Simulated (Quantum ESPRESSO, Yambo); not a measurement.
# WO3 (P4/nmm): Bethe-Salpeter spectra with Yambo, part 4 of 4

Aim: follow the lowest exciton of WO3 (P4/nmm) as the mesh is refined.

Quantum ESPRESSO 7.5 and Yambo 5.3.0; PBEsol and many-body steps on it, plane waves. Known limits of the many-body steps: not at the basis limit; no spin-orbit coupling; coarse k mesh; bindings not settled in the k mesh.

So far. Step 17 (Empty states on the mesh, 4×4×6 mesh, 73 bands): On this mesh the gap is 0.586 eV.

The database entry behind the starting cell lists a temperature of 1200 K, so it need not match the best structure at ambient conditions.

## 19. k mesh (4×4×6)

This step: Bethe-Salpeter equation on PBEsol with a scissors shift, plane waves, norm-conserving pseudopotentials.

The input, bse15.in:

```
optics
bss
bse
em1s
dipoles
rim_cut
RandQpts= 1000000
RandGvec= 1 RL
Chimod= "HARTREE"
BSKmod= "SEX"
BSEmod= "resonant"
BSSmod= "d"
BSENGexx= 30 Ry
BSENGBlk= 4 Ry
% BSEQptR
 1 | 1 |
%
% BSEBands
 23 | 38 |
%
% BEnRange
 0 | 5 | eV
%
% BDmRange
 0.1 | 0.1 | eV
%
BEnSteps= 101
% BLongDir
 1 | 0 | 0 |
%
% BndsRnXs
 1 | 73 |
%
NGsBlkXs= 4 Ry
% LongDrXs
 1 | 1 | 1 |
%
% KfnQP_E
 1.128 | 1.0 | 1.0 |
%
WRbsWF
```

Command:

```
$ OMP_NUM_THREADS=1 mpirun -n 4 yambo -F bse15.in -J bse15 -C bse15 > bse15.log
```

Output:

```text
 Yambo, version 5.3.0

 [02] CORE Variables Setup
 =========================

  [... cell, symmetries and grids as in the set-up ...]

  [02.05] Energies & Occupations
  ==============================

  [X] === General ===
  [X] Electronic Temperature                        :  0.000000  0.000000 [eV K]
  [X] Bosonic    Temperature                        :  0.000000  0.000000 [eV K]
  [X] Finite Temperature mode                       : no
  [X] El. density                                   :  0.57836E+24 [cm-3]
[...]
[08.01.04] Independent Particles properties @q1
   ===============================================

   ==========================================================

   [BSE] Exchange components :  2109
   [BSE] Correlation components :   113   391

    [08.01.05.01] Screened interaction header I/O
    =============================================

    [08.01.05.02] Main kernel loop
    ==============================

    [08.01.05.03] Wave-Function Phases
    ==================================

    [BSE] WF phases found       :  50.81380 [o/o]

   [08.01.06] BSE solver(s) @q1
   ============================

   [08.01.07] Diago Solver @q1
   ===========================

 [11] Game Over & Game summary
```

This step gave:

```
transitions in the window                                      : 5760
direct gap of the transition levels                            : 1.722 eV
lowest state                                                   : 1.289 eV
first strong exciton (over a fiftieth of the strongest listed) : 1.773 eV
binding of the lowest state below the direct gap               : 0.4324 eV
Coulomb term of one mesh cell                                  : 0.2499 eV
```

The binding is 1.7 times the screened Coulomb term of one mesh cell (0.25 eV), so it is not shown settled.

The lowest state lies at 1.289 eV, 0.432 eV under the direct gap.

The ε₂ has structure finer than the step of the table below, so its rows give means over 0.25 eV, whole bins alone (the curve runs from 0 to 5 eV). Peaks (eV: height): BSE 2.450: 26.3, 3.700: 18.5, 4.300: 8.97; no electron-hole interaction 2.900: 20.8, 4.150: 14.2.

Field along x; broadening 0.1 eV; transition window only. Limits: finite bands, cutoff and mesh; no spin-orbit coupling; exciton not shown settled in the k mesh. Table of ε₂ by photon energy; means over each step:

```tsv
photon energy (eV)	BSE	no electron-hole interaction
0.25	0.102	0.0659
0.50	0.124	0.0772
0.75	0.156	0.0922
1.00	0.205	0.113
1.25	0.288	0.142
1.50	0.476	0.190
1.75	1.06	0.284
2.00	1.82	0.544
2.25	6.62	0.948
2.50	18.5	1.82
2.75	4.11	9.56
3.00	2.04	11.0
3.25	2.48	2.35
3.50	7.37	1.75
3.75	16.7	2.76
4.00	7.47	9.50
4.25	7.46	9.85
4.50	7.71	4.76
4.75	8.27	4.86
```

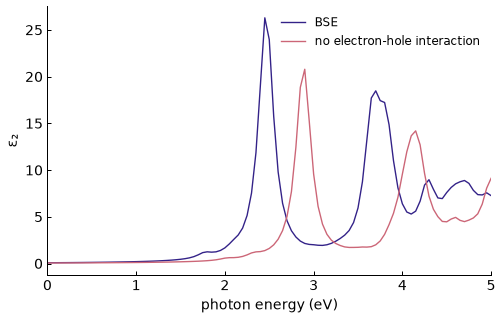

ε₂ against photon energy.

The window of bands is narrower than in the first exciton run, so this row is not like for like with it.

The program warns that the window of bands cuts a degenerate level, which breaks the symmetry of states and spectrum.

## 20. The runs together

```tsv
run	mesh	transitions	broadening (eV)	direct gap (eV)	lowest state (eV)	binding (eV)	mesh cell's term (eV)	tallest peak (eV)	height
excitons	2×2×4	2048	0.1	1.722	1.036	0.685	0.272	2.20	87.3
levels from G0W0	2×2×4	1056	0.1	1.721	1.038	0.684	0.272	2.30	84.1
triplet (no exchange term)	2×2×4	1056	0.1	1.722	1.011	0.711	0.272	-	-
field along z	2×2×4	2048	0.1	1.722	-	-	-	6.00	8.73
beyond Tamm-Dancoff	2×2×4	1056	0.1	1.722	1.037	0.685	0.272	2.20	83.7
finite momentum (q 2)	2×2×4	960	0.1	-	1.038	-	-	-	-
finite momentum (q 3)	2×2×4	960	0.1	-	1.038	-	-	4.75	1.52
RPA with local fields (no direct term)	2×2×4	2048	0.1	1.722	-	-	-	2.95	75.8
k mesh (4×4×4)	4×4×4	7680	0.1	1.722	-	-	-	2.50	25.2
k mesh (4×4×6)	4×4×6	5760	0.1	1.722	1.289	0.432	0.250	2.45	26.3
```

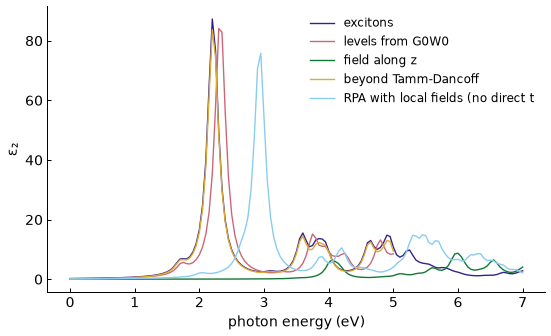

The spectra of the runs.

## 21. Results

```json
{
  "excitons": "lowest state 1.036 eV",
  "levels from G0W0": "lowest state 1.038 eV",
  "triplet (no exchange term)": "lowest state 1.011 eV",
  "field along z": "tallest peak 6.0 eV",
  "beyond Tamm-Dancoff": "lowest state 1.037 eV",
  "finite momentum (q 2)": "lowest state 1.038 eV (not settled in the k mesh)",
  "finite momentum (q 3)": "lowest state 1.038 eV (not settled in the k mesh)",
  "RPA with local fields (no direct term)": "tallest peak 3.0 eV",
  "k mesh (4×4×4)": "tallest peak 2.5 eV",
  "k mesh (4×4×6)": "lowest state 1.289 eV (not settled in the k mesh)"
}
```

On the 2×2×4 mesh the lowest exciton lies at 1.036 eV, 0.685 eV below the direct gap; one cell of the mesh carries a screened Coulomb term of 0.27 eV by a cubic estimate, rough for this lattice, so this binding is not shown settled. That state is dark or weak; the first strong one lies at 1.702 eV. Bindings below are those of the lowest state. Levels from G0W0, against «excitons (2×2×4)»: the lowest state stays within 0.01 eV (keys changed: BSEBands, BEnRange, KfnQP_E, BEnSteps and the band window). Triplet (no exchange term), against «excitons (2×2×4)»: the lowest state moves by −0.026 eV (keys changed: BSEBands, BSENGexx, BEnRange, BEnSteps and the band window). Triplets are dark. Field along z, against «excitons (2×2×4)»: the tallest peak goes from 2.20 eV to 6.00 eV (keys changed: BSSmod, BSHayTrs and BLongDir). Beyond Tamm-Dancoff, against «excitons (2×2×4)»: the lowest state stays within 0.01 eV (keys changed: BSEBands, BSEmod, BEnRange, BEnSteps and the band window). Finite momentum (q 2), against «excitons (2×2×4)»: the lowest state stays within 0.01 eV (keys changed: BSEBands, BSEQptR, BEnRange, BEnSteps and the band window). Finite momentum (q 3), against «excitons (2×2×4)»: the lowest state stays within 0.01 eV (keys changed: BSEBands, BSEQptR, BEnRange, BEnSteps and the band window). RPA with local fields (no direct term), against «excitons (2×2×4)»: the tallest peak goes from 2.20 eV to 2.95 eV (keys changed: BSKmod, BSSmod and BSHayTrs). k mesh (4×4×4), against «excitons (2×2×4)»: the tallest peak goes from 2.20 eV to 2.50 eV (keys changed: BndsRnXs, NGsBlkXs, BSEBands, BSENGBlk, BSSmod, BEnRange, BSHayTrs, BEnSteps, the mesh and the band window). k mesh (4×4×6), against «k mesh (4×4×4)»: the tallest peak goes from 2.50 eV to 2.45 eV (keys changed: BSEBands, BSSmod, BEnRange, BSHayTrs, BEnSteps, the mesh and the band window). A rigid shift treats all transitions alike. In the G0W0 table the openings from the upper filled bands to the empty bands at the same k run from +1.13 to +1.93 eV (median +1.39), where the shift is +1.13 eV, so peaks stand off by such differences. Lines within a few meV of each other can be one level split by numerical noise, or distinct levels. Screening is static and electronic alone, and only transitions inside the band window count. The 2×2×4 mesh is coarse for this cell, which bears on the long-range parts of exchange and screening. The many-body steps are scalar-relativistic: spin-orbit coupling is not in them.

[Paths, hosts, dates, memory and timing lines, banners, echoed tables and standing remarks are left out of the program output.]

[Logs are printed without paths, hosts, clocks, repeated set-up lines and the standing remarks that a program may print on its own settings, such as how far it seeks lower states.]

[Runs of the session that timed out or met a known fault of the program may be left out.]

[Hosts, paths, dates, database ids (printed as entryN), source tags and the programs' standing remarks are cut or masked in the printed files.]
